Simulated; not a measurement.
**One crystal, many levels of theory: WSe2 (layers cut from the bulk crystal)**

Aim: the gap of WSe2 (layers cut from the bulk crystal) at several levels of theory on one structure, with the time that each takes.

Method: density functionals, hybrids and G0W0, plane waves, PAW.

### 1. The structure

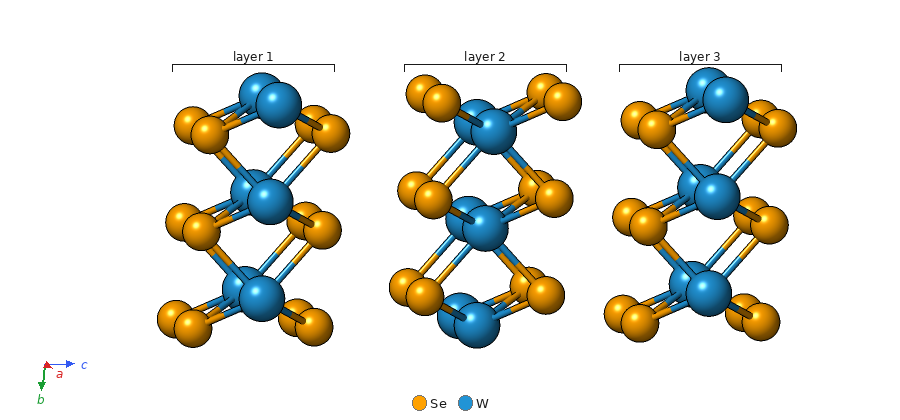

The starting structure, seen from the side, with the c axis across the page (selenium orange, tungsten blue). 2×3×1 cells are drawn.

The cell holds 9 atoms: 6 Se and 3 W. Its edges and angles: a = 3.234 Å, b = 3.234 Å, c = 54.800 Å, α = 90.0°, β = 90.0°, γ = 120.0°. It derives from WSe2. Regions: layer 1, 3 atoms (2 Se and 1 W); layer 2, 3 atoms (2 Se and 1 W); layer 3, 3 atoms (2 Se and 1 W). Vacuum lies along c.

Structure file:

```cif
data_structure
_symmetry_space_group_name_H-M 'P 1'
_symmetry_Int_Tables_number 1
_cell_length_a 3.2338
_cell_length_b 3.2338
_cell_length_c 54.8000
_cell_angle_alpha 90.000
_cell_angle_beta 90.000
_cell_angle_gamma 120.000
_cell_volume 496.29
loop_
_atom_site_label
_atom_site_type_symbol
_atom_site_fract_x
_atom_site_fract_y
_atom_site_fract_z
_atom_site_occupancy
Se1 Se 0.33333 0.66667 0.35599 1
W2 W 0.66667 0.33333 0.38667 1
Se3 Se 0.33333 0.66667 0.41737 1
Se4 Se 0.66667 0.33333 0.46934 1
W5 W 0.33333 0.66667 0.50000 1
Se6 Se 0.66667 0.33333 0.53066 1
Se7 Se 0.33333 0.66667 0.58263 1
W8 W 0.66667 0.33333 0.61333 1
Se9 Se 0.33333 0.66667 0.64401 1
```

The structure was relaxed with PBEsol-D3(BJ). At the settings of the band run the largest force is still 0.10 eV/Å. The runs that relaxed it are not among those shown. Spin-orbit coupling is left out unless a step names it. The Coulomb interaction is cut off across the vacuum.

The logs state that the PAW files were generated under PBE.

### 2. PBEsol on the 6×6×1 mesh

Levels along a band path and on the mesh show where this functional puts the band edges.

This step: DFT, PBEsol, plane waves, PAW; PAW set soft_1.

File input.yaml:

```yaml
crystal:
  lattice:
    - [3.2337893724, 0.0, 0.0]
    - [-1.6168946862, 2.800543747, 0.0]
    - [0.0, 0.0, 54.8]
  atoms:
    - { symbol: Se, position: [0.3333333333, 0.6666666667, 0.3559884775] }
    - { symbol: W, position: [0.6666666667, 0.3333333333, 0.3866714842] }
    - { symbol: Se, position: [0.3333333333, 0.6666666667, 0.4173668767] }
    - { symbol: Se, position: [0.6666666667, 0.3333333333, 0.4693430122] }
    - { symbol: W, position: [0.3333333333, 0.6666666667, 0.5] }
    - { symbol: Se, position: [0.6666666667, 0.3333333333, 0.5306569878] }
    - { symbol: Se, position: [0.3333333333, 0.6666666667, 0.5826331233] }
    - { symbol: W, position: [0.6666666667, 0.3333333333, 0.6133285158] }
    - { symbol: Se, position: [0.3333333333, 0.6666666667, 0.6440115225] }
  periodic: [true, true, false]
kpoints:
  mp_grid: { grid: [6, 6, 1] }
  band_path:
    path:
      - [0, 0, 0]
      - [0.5, 0, 0]
      - [0.3333333333333, 0.3333333333333, 0]
      - [0, 0, 0]
    npoints: 10
hamiltonian:
  xc: pbesol
  pseudopotentials: { kind: paw, paw: { folder: soft_1 }, xc_functional: pbe }
scf:
  occupations: { method: fermi_dirac, width: 0.02 }
  n_extra_bands: 7
output:
  eigenvalues: true
  forces: true
  stress: true
  write_density: true
  write_potential: true
  elf: true
  volumetric_format: npy
```

On the command line:

```bash
$ dft run input.yaml --threads 2 --pin off --max-ram 92160MiB --backend cuda --events-out ev --progress --plain --runs-dir out --devices 1 --max-vram 13GiB
```

Numbers of over 12 decimals in the logs are rounded to 6 here.

Log:

```text
scf.n_extra_bands = 7 over 69 filled bands (N_el = 138.0): the run solves 76 bands
GPUs: using 1 of 1 available (devices: 1).
Engine: dft, x86_64-unknown-linux-gnu
Pseudopotentials: kind: paw
Pseudopotential: Se, paw, valence charge 16, recommended cutoff 420 eV (normal), soft_1/Se.paw
Pseudopotential: W, paw, valence charge 14, recommended cutoff 420 eV (normal), soft_1/W.paw
Functional definition: PBEsol
  exchange = pbesol_x
  correlation = pbesol_c
device memory: the entry about to start is reckoned to put 4.7 GiB on a device that reports 61.9 GiB free (of which the cap on the GPU budget leaves the run 13.0 GiB)
GPU FFT provider: cuFFT
GPU libraries: cuBLAS 13.8.2, cuFFT 12.4.0, cuSOLVER 12.3.4
Crystal: 9 atoms, lattice volume = 496.289 Å³
Basis set: ecut = 420 eV, 9891 PW (Γ), exchange–correlation on 48×48×750 points (8 copies of the dense FFT grid, shifted against one another)
Bands: 76, of which v1, the nominal top of the filled ones, is band 69 counted from 1 (68 counted from 0)
Symmetry: 12 space group operations
Space group: P-6m2 (ITA 187), of the structure as read, at distance tolerance 7.9e-5 Å
k-points: 7 of 36 (time reversal used)
Non-local potential: Se, projectors of the file, l = 0: 2, l = 1: 2, l = 2: 3, l = 3: 1
Non-local potential: W, projectors of the file, l = 0: 3, l = 1: 2, l = 2: 2, l = 3: 1
PAW form: soft (Blöchl's): semilocal exchange-correlation on the pseudo side does not see the compensation charge
PAW frozen core: Se, regenerated for the run's functional, and the local potential with it (the file was generated under x = pbe(κ = 0.804, μ = 0.219515), c = pbe(β = 0.066725))
PAW frozen core: W, regenerated for the run's functional, and the local potential with it (the file was generated under x = pbe(κ = 0.804, μ = 0.219515), c = pbe(β = 0.066725))
PAW one-centre angular grid: Se, 590 points (default); XC on 64 Gauss nodes
PAW one-centre angular grid: W, 590 points (default); XC on 64 Gauss nodes
Initial density: superposition of atomic densities (neutral atoms: chi_scale 0, normalization atom)
Initial wavefunctions: pseudopotential atomic-orbital guess
GPU buffer pool allocated for 216000 grid points (all kernels)
GPU transforms: local potential and band sums: pruned to the plane-wave sphere, on 24×24×375
Functional: x = pbesol(κ = 0.804, μ = 0.123457), c = pbesol(β = 0.046)
iter 1 solved again at ethr=2.73e-3 eV; its pass at ethr=3.10e-3 eV (dr2=3.77e0 eV) is discarded
SCF iter   1: F=—  HF=-63324.291985 eV  |F-HF|=—  |Δ(HF+E_count)|=         —  Δρ=2.04e-2  dr2=3.68e0  ethr=2.73e-3  ⟨swp⟩=2.0  Hψ=3682  notcnv=0
preconditioner: auto → Resta (q_TF=auto, 2.204 Å⁻¹)  ε∞=3.3  [insulator: Δε(μ)=0.971 eV  Ē_g=8.069 eV  σ=0.020 eV  W_gap=1.00  n_scr=38 (ndim 8)  ℏωp=12.2 eV  f_vac=0.648  D(μ)=0.00/eV (n_scr^D=0)  ε∞_Penn≈3.3  vacuum switching on, ρ_ref=4.7e-3 e/Å³]
SCF iter   2: F=—  HF=-63323.443901 eV  |F-HF|=—  |Δ(HF+E_count)|=   8.48e-1  Δρ=1.14e-2  dr2=6.01e-1  ethr=2.67e-3  ⟨swp⟩=3.1  Hψ=940  notcnv=0
SCF iter   3: F=—  HF=-63323.323470 eV  |F-HF|=—  |Δ(HF+E_count)|=   1.20e-1  Δρ=5.47e-3  dr2=5.87e-1  ethr=4.36e-4  ⟨swp⟩=4.0  Hψ=1146  notcnv=0  defer=10
SCF iter   4: F=—  HF=-63323.239496 eV  |F-HF|=—  |Δ(HF+E_count)|=   8.40e-2  Δρ=1.46e-3  dr2=1.23e-2  ethr=4.26e-4  ⟨swp⟩=3.3  Hψ=752  notcnv=0  defer=10
SCF iter   5: F=—  HF=-63323.242308 eV  |F-HF|=—  |Δ(HF+E_count)|=   2.81e-3  Δρ=6.23e-4  dr2=1.75e-2  ethr=8.94e-6  ⟨swp⟩=4.9  Hψ=1463  notcnv=0  defer=10
SCF iter   6: F=—  HF=-63323.240954 eV  |F-HF|=—  |Δ(HF+E_count)|=   1.35e-3  Δρ=3.11e-4  dr2=1.00e-3  ethr=8.94e-6  ⟨swp⟩=3.4  Hψ=797  notcnv=0  defer=11
SCF iter   7: F=—  HF=-63323.241432 eV  |F-HF|=—  |Δ(HF+E_count)|=   4.78e-4  Δρ=1.15e-4  dr2=2.79e-4  ethr=7.26e-7  ⟨swp⟩=4.1  Hψ=1067  notcnv=0  defer=11
SCF iter   8: F=—  HF=-63323.241365 eV  |F-HF|=—  |Δ(HF+E_count)|=   6.64e-5  Δρ=7.34e-5  dr2=1.14e-4  ethr=2.02e-7  ⟨swp⟩=3.7  Hψ=999  notcnv=0  defer=11
SCF iter   9: F=—  HF=-63323.241125 eV  |F-HF|=—  |Δ(HF+E_count)|=   2.40e-4  Δρ=2.58e-5  dr2=7.28e-6  ethr=8.24e-8  ⟨swp⟩=3.3  Hψ=827  notcnv=0  defer=11
SCF iter  10: F=—  HF=-63323.241768 eV  |F-HF|=—  |Δ(HF+E_count)|=   6.43e-4  Δρ=9.99e-6  dr2=8.32e-7  ethr=5.28e-9  ⟨swp⟩=3.4  Hψ=981  notcnv=0  defer=11
SCF iter  11: F=—  HF=-63323.241769 eV  |F-HF|=—  |Δ(HF+E_count)|=   3.76e-7  Δρ=3.95e-6  dr2=1.03e-7  ethr=6.03e-10  ⟨swp⟩=3.9  Hψ=1281  notcnv=0  defer=11
SCF iter  12: F=-63323.241769 eV  HF=-63323.241769 eV  |F-HF|=2.01e-8  |Δ(HF+E_count)|=   1.46e-7  Δρ=8.61e-7  dr2=7.42e-9  ethr=7.25e-11  ⟨swp⟩=24.9  Hψ=5593  notcnv=0
SCF 1 converged in 12 iterations: F = -63323.241769 eV  dr2 = 7.42e-9
[...]
device memory: the entry about to start is reckoned to put 3.3 GiB on a device that reports 59.3 GiB free (of which the cap on the GPU budget leaves the run 13.0 GiB)
NSCF: frozen V_eff on 31 k-points
WARN: The output density's exchange-correlation potential varies sharply where the density is thin. Do not read a vacuum level from v_tot or v_xc, or from such a field of the output density. On a cell that repeats whose density bears no net charge and no dipole along the vacuum's axis use v_es (v_loc + v_h of the components); under efield.dipole_correction with no amplitude use v_es + v_field, which holds any externa [...]
SCF converged after 12 iterations
Free energy (F): -63323.241769 eV
Harris-Foulkes:  -63323.241769 eV  (|F-HF|=2.01e-8)
Internal energy: -63323.241769 eV  (E = F + TS)
E sigma→0 (E₀):  -63323.241769 eV
Fermi energy:    -4.316230 eV
--- Per-component energies (eV) ---
  E_band       = -4979.457134
  E_kinetic    = 1942.114171
  E_local      = -1464834.419168  (includes V_loc(G=0)·N_el)
  E_nonlocal   = -2183.803187
  E_hartree    = 731483.305895
  E_xc         = -1310.789728
  E_vxc        = -1242.916423  (∫ρ·V_xc dr)
  E_paw        = -37870.921845  (= ΣΔE_a)
  E_vpaw       = -1626.987693  (= ΣTr[D̂ρ^β])
  E_aug_tail   = -0.001738  (compensation charges beyond the density's cutoff)
  E_ewald      = 709444.557547
  E_core_change = 6.716284  (= ΣΔE_core)
  E_smearing   = -0.000000  (= −TS)
  E_closure    = -0.000000  (closes the sum)
  Σ components = -63323.241769   (vs F -63323.241769, Δ=0.00e0)
--- Forces (eV/Å), atoms counted from 1 ---
  atom   1  Se     0.00000000     0.00000000    -0.09204145
  atom   2  W     -0.00000000    -0.00000000    -0.10076462
  atom   3  Se     0.00000000     0.00000000    -0.04236230
  atom   4  Se    -0.00000000    -0.00000000     0.01199735
  atom   5  W      0.00000000     0.00000000     0.00000000
  atom   6  Se    -0.00000000    -0.00000000    -0.01199735
  atom   7  Se     0.00000000     0.00000000     0.04236230
  atom   8  W     -0.00000000    -0.00000000     0.10076462
  atom   9  Se     0.00000000     0.00000000     0.09204145
  max |Σ_I F_I| component: 1.13e-16 eV/Å
--- 2D stress c σ (N/m, compression-positive) ---
        6.704852       0.000000       0.000000
        0.000000       6.704852       0.000000
        0.000000       0.000000       0.000000
  P = ½ c Tr σ = 6.7049 N/m
--- Band table (eV; the first three rows and the last of 7) ---
  k-point 0: bands = [... 65 lower, -6.1802, -5.9126, -5.0300, -4.7628, -2.0415, -2.0415, -2.0332, -2.0332, ... 3 higher]
  k-point 1: bands = [... 65 lower, -6.1422, -5.9188, -5.5565, -5.5207, -3.0430, -2.8601, -2.6115, -2.4733, ... 3 higher]
  k-point 2: bands = [... 65 lower, -6.3176, -6.3040, -6.1816, -6.1020, -3.1820, -2.9121, -2.7696, -2.6581, ... 3 higher]
  k-point 6: bands = [... 65 lower, -7.4011, -5.2962, -5.1468, -4.9963, -3.2803, -3.2650, -3.2646, -3.0274, ... 3 higher]
```

It took 16 s on 1 × NVIDIA H100 80GB HBM3 (shared by 6 runs) with 2 threads of AMD EPYC 7R13 (Zen 3), shared host; peak memory 1.2 GiB; 12 s of CPU time.

Reading the cycles: dr2 is the Hartree energy of the density residual (eV), the measure of convergence; HF is the Harris–Foulkes estimate of the energy, which meets the free energy F at convergence.

Numbers from this step:

- filled bands: 69
- gap: 0.9289 eV
- valence top at: Γ
- conduction bottom at: k = (0.167, 0.167, 0.000)
- least direct gap: 1.716 eV
- cell height: 54.80 Å
- thickness between outer atoms: 15.78 Å
- ionisation potential (top face): 4.763 eV
- electron affinity (top face): 3.834 eV

Over mesh and path the gap is 0.929 eV, from k = Γ to k = (0.167, 0.167, 0.000). The least direct gap found is 1.716 eV, at k = (0.333, 0.333, 0.000). The program's warnings for this run: xc potential rough in thin density.

### 3. PBEsol+SOC on the 6×6×1 mesh

This run has two-component orbitals with spin-orbit coupling.

This step: DFT, PBEsol with spin-orbit coupling, plane waves, PAW; PAW set soft_1.

input.yaml, as its differences from that of step 2:

```diff
@@ -20,13 +20,16 @@
     path:
-      - [0, 0, 0]
-      - [0.5, 0, 0]
-      - [0.3333333333333, 0.3333333333333, 0]
-      - [0, 0, 0]
-    npoints: 10
+      - [0.0, 0.0, 0.0]
+      - [0.5, 0.0, 0.0]
+      - [0.3333333333, 0.3333333333, 0.0]
+      - [0.1666666667, 0.1666666667, 0.0]
+    npoints: 1
 hamiltonian:
   xc: pbesol
-  pseudopotentials: { kind: paw, paw: { folder: soft_1 }, xc_functional: pbe }
+  pseudopotentials: { kind: paw_fr, paw: { folder: soft_1 }, xc_functional: pbe }
 scf:
   occupations: { method: fermi_dirac, width: 0.02 }
-  n_extra_bands: 7
+  n_extra_bands: 14
+magnetization:
+  noncollinear: true
+  spin_orbit: true
 output:
@@ -35,5 +38 @@
   stress: true
-  write_density: true
-  write_potential: true
-  elf: true
-  volumetric_format: npy
```

Log:

```text
[...]
GPUs: using 1 of 1 available (devices: 1).
[...]
non-collinear run that drives no moment, with spin-orbit: no starting moment large enough to seed its density (crystal.atoms[].spin), no starting occupations that ask for one, no magnetisation constraint and no magnetic field, so the semilocal B_xc is pinned to zero
[...]
GPU FFT provider: cuFFT
GPU libraries: cuBLAS 13.8.2, cuFFT 12.4.0, cuSOLVER 12.3.4
Crystal: 9 atoms, lattice volume = 496.289 Å³
Basis set: ecut = 420 eV, 9891 PW (Γ), exchange–correlation on 48×48×750 points (8 copies of the dense FFT grid, shifted against one another)
Bands: 152, of which v1, the nominal top of the filled ones, is band 138 counted from 1 (137 counted from 0)
Symmetry: 12 space group operations + 12 with time reversal
[...]
k-points: 7 of 36 (time reversal used)
[...]
atom   5  W      0.00000000     0.00000000     0.00000000
  atom   6  Se    -0.00000000    -0.00000000     0.00127984
  atom   7  Se     0.00000000     0.00000000     0.02859565
  atom   8  W      0.00000000    -0.00000000     0.10198998
  atom   9  Se     0.00000000     0.00000000     0.10219232
  max |Σ_I F_I| component: 1.08e-16 eV/Å
--- 2D stress c σ (N/m, compression-positive) ---
        6.652773       0.000000       0.000000
        0.000000       6.652773       0.000000
        0.000000       0.000000       0.000000
  P = ½ c Tr σ = 6.6528 N/m
--- Band table (eV; the first three rows and the last of 7) ---
  k-point 0: bands = [... 134 lower, -4.9815, -4.9815, -4.6970, -4.6970, -2.2005, -2.2005, -2.1627, -2.1627, ... 10 higher]
  k-point 1: bands = [... 134 lower, -5.5201, -5.5201, -5.4692, -5.4692, -3.0401, -3.0401, -2.8605, -2.8605, ... 10 higher]
  k-point 2: bands = [... 134 lower, -6.0831, -6.0831, -6.0102, -6.0102, -3.2028, -3.2028, -2.9604, -2.9604, ... 10 higher]
  k-point 6: bands = [... 134 lower, -5.3458, -4.9203, -4.8917, -4.8441, -3.3913, -3.3751, -3.3274, -3.2819, ... 10 higher]
[key lines of the parts left out:]
SCF converged after 12 iterations
Magnetization: |M| = 0.0000 μB,  M = (+0.0000, +0.0000, +0.0000) μB
Free energy (F): -63396.579217 eV
Fermi energy:    -4.283284 eV
```

It took 14 s on 1 × NVIDIA H100 80GB HBM3 (shared by 6 runs) with 2 threads; peak memory 1.3 GiB.

This step gave:

- gap: 0.8588 eV
- valence top at: Γ
- conduction bottom at: k = (0.167, 0.167, 0.000)
- least direct gap: 1.453 eV
- cell height: 54.80 Å
- thickness between outer atoms: 15.78 Å
- ionisation potential (top face): 4.697 eV
- electron affinity (top face): 3.838 eV

Over mesh and listed points the gap is 0.859 eV, from k = Γ to k = (0.167, 0.167, 0.000). The least direct gap found is 1.453 eV, at k = (0.333, 0.333, 0.000). PBEsol+SOC against PBEsol: 0.859 − 0.929 = −0.070 eV, with the same mesh, set of files (read in its fully relativistic form for the spin-orbit run) and cutoff, and both edges at the same k points. The spin-orbit run sees mesh and listed points alone, so its gap is an upper bound: the coupling can move an edge off these points, the more so as this crystal has no centre of inversion, and the change over the zone, its sign included where it is small, is not known.

### 4. HSE06 on the 6×6×1 mesh

HSE06 mixes in a quarter of exact exchange at short range.

This step: DFT, HSE06, plane waves, PAW; PAW set soft_1.

input.yaml, as its differences from that of step 3:

```diff
@@ -26,13 +26,12 @@
 hamiltonian:
-  xc: pbesol
-  pseudopotentials: { kind: paw_fr, paw: { folder: soft_1 }, xc_functional: pbe }
+  xc: hse06
+  pseudopotentials: { kind: paw, paw: { folder: soft_1 } }
 scf:
-  occupations: { method: fermi_dirac, width: 0.02 }
-  n_extra_bands: 14
-magnetization:
-  noncollinear: true
-  spin_orbit: true
+  occupations: { method: fixed }
+  n_extra_bands: 7
 output:
   eigenvalues: true
-  forces: true
-  stress: true
+  write_density: true
+  write_potential: true
+  elf: true
+  volumetric_format: npy
```

Log:

```text
[...]
GPUs: using 1 of 1 available (devices: 1).
[...]
davidson cushion auto → on  (no smearing: the cushion is to keep the highest requested band from converging to the state above it; pin scf.eigensolver.cushion to override)
[...]
GPU FFT provider: cuFFT
GPU libraries: cuBLAS 13.8.2, cuFFT 12.4.0, cuSOLVER 12.3.4
Crystal: 9 atoms, lattice volume = 496.289 Å³
Basis set: ecut = 420 eV, 9891 PW (Γ)
[...]
k-point 0: bands = [... 65 lower, -6.6533, -6.3233, -5.3926, -5.0544, -1.7108, -1.7108, -1.7027, -1.7027, ... 3 higher]
  k-point 1: bands = [... 65 lower, -6.6772, -6.3551, -5.9699, -5.8965, -2.7648, -2.5782, -2.3035, -2.2047, ... 3 higher]
  k-point 2: bands = [... 65 lower, -6.8653, -6.8216, -6.7338, -6.6453, -2.9140, -2.6253, -2.4925, -2.3719, ... 3 higher]
  k-point 6: bands = [... 65 lower, -8.0963, -5.6192, -5.4599, -5.3015, -3.0896, -3.0721, -3.0715, -2.7033, ... 3 higher]
  the weakly bound empty levels are not read free of the cell's end (exact_exchange)
[key lines of the parts left out:]
Free energy (F): -63988.723028 eV
Fermi energy:    -5.054360 eV
```

The job ended after 72 s (1 × NVIDIA H100 80GB HBM3 (shared by 6 runs) with 2 threads; peak memory 2.2 GiB).

Numbers from this step:

```yaml
gap: 1.422 eV
valence_top_at: Γ
conduction_bottom_at: k = (0.167, 0.167, 0.000)
least_direct_gap: 2.212 eV
ionisation_potential_top_face: 5.054 eV
electron_affinity_top_face: 3.632 eV
exact_exchange_fraction: 0.25
```

Over mesh and listed points the gap is 1.422 eV, from k = Γ to k = (0.167, 0.167, 0.000). The least direct gap found is 2.212 eV, at k = (0.333, 0.333, 0.000). HSE06 against PBEsol: 1.422 − 0.929 = +0.493 eV, with the same mesh, files and cutoff, and both edges at the same k points. The program's warnings for this run: xc potential rough in thin density.

[end of part 1 of 2]

[Paths, hosts, dates, memory and timing lines, banners, echoed tables and standing remarks are left out of the program output.]

[Logs are printed without paths, hosts, clocks, repeated set-up lines and the standing remarks that a program may print on its own settings, such as how far it seeks lower states.]

[Runs of the session that timed out or met a known fault of the program may be left out.]

[Cells called generated may have been cut or substituted from an entry of the Crystallography Open Database or the Materials Project.]

[Hosts, paths, dates, database ids (printed as entryN), source tags and the programs' standing remarks are cut or masked in the printed files.]
